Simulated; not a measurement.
# Atoms in CaGe₂

CaGe₂ in the trigonal space group R3̄m, a = 3.907 Å and c = 15.358 Å. Cell and atoms were relaxed with LDA.

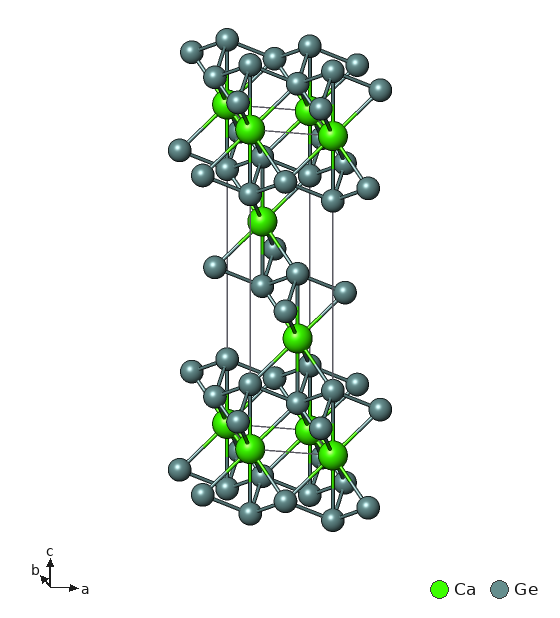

Thin lines mark the conventional cell. Atoms beyond the cell are drawn where they complete the neighbours of those inside.

Around each Ca lie eight Ge, 3.02–3.11 Å away. Each Ge is bound to four Ca and three Ge. The bonds link all atoms into one three-dimensional net.

The conventional cell holds 3 formula units in 203.1 Å³, which makes a density of 4.55 g/cm³. Whether CaGe₂ takes this structure at room conditions isn't tested here.

Run time: 16 s on 1 thread of AMD EPYC 9R45 (Zen 5), shared host (cell relaxation, LDA, CaGe2, 3 atoms, k-mesh 11×11×11, cutoff 420 eV).
